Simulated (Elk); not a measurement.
# CsI: which peaks come from the k-mesh?

CsI, cubic, space group Pm3̄m (No. 221), a = 4.567 Å. Two runs with PBE in Elk differ in the mesh of k-points alone. The plot shows ε₂, with Lorentzian lines of 0.30 eV full width.

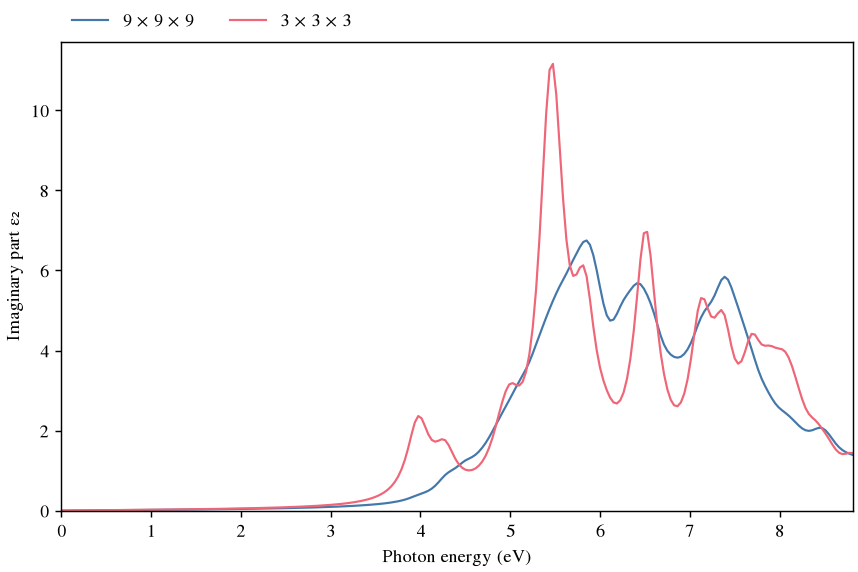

The two curves differ by up to 54 % of the tallest peak. The coarse mesh has peaks at 4.0 and 5.5 eV where the fine one gives less than two thirds of the height. With few points each transition shows as a line of its own, so such peaks belong largely to the sampling, not to the crystal. The dielectric constant ε∞ changes as well, from 3.86 to 3.68.

Unless a measurement is named, the values are calculated.

Wall times in the study that this comes from, which may hold more runs than are used here (Elk, PBE, LAPW, CsI, 2 atoms), all on 4 threads of Arm Neoverse V1, shared host:

| run | k-mesh | wall time |
| --- | --- | --- |
| SCF | 3×3×3 | 5.9 s |
| independent-particle spectrum | 3×3×3 | 0.46 s |
| SCF | 9×9×9 | 9.2 s |
| independent-particle spectrum | 9×9×9 | 1.5 s |

Each time is that of one step. Some steps read the files of earlier runs, which need not all be listed here.
